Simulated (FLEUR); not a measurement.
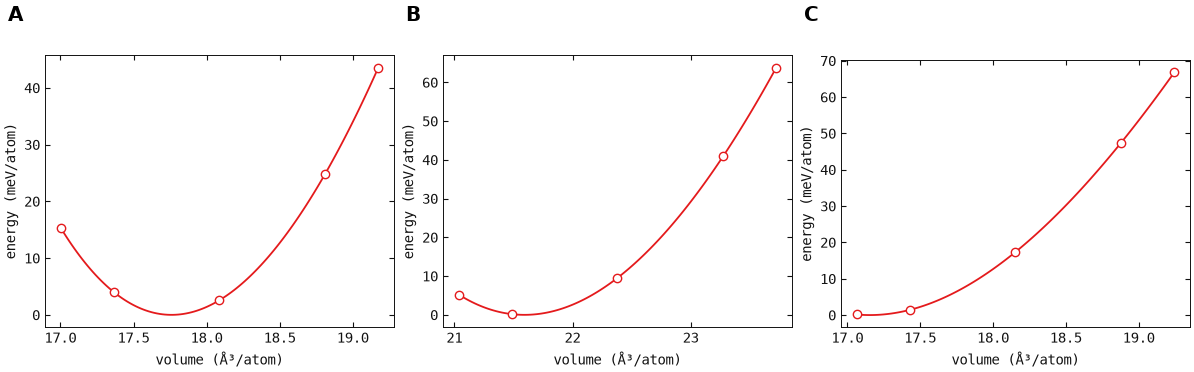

Each panel shows the energy against volume for one of these solids: Ag, Im-3m (No. 229); Hf, P6_3/mmc (No. 194); ZrS, Fm-3m (No. 225).

How it was computed, with FLEUR MaX-R8.1 (later development tree): all-electron LAPW DFT, no spin polarisation; energies at scaled volumes of the given cell, shape and fractions fixed, counted from the fit's minimum, third-order Birch-Murnaghan fit. Level: SCAN.

Match the panels to the solids.

Answer. A is ZrS (energy from 2.64 meV/atom to 43.53 meV/atom, V0 17.76 Å³/atom, B0 141 GPa); B is Hf (energy from 0.19 meV/atom to 63.74 meV/atom, V0 21.59 Å³/atom, B0 112 GPa); C is Ag (energy from 0.18 meV/atom to 66.76 meV/atom, V0 17.15 Å³/atom, B0 108 GPa).

For Hf, limits of the calculation: shape and atomic fractions are frozen while scaling, which makes layered, chain and framework solids too stiff.
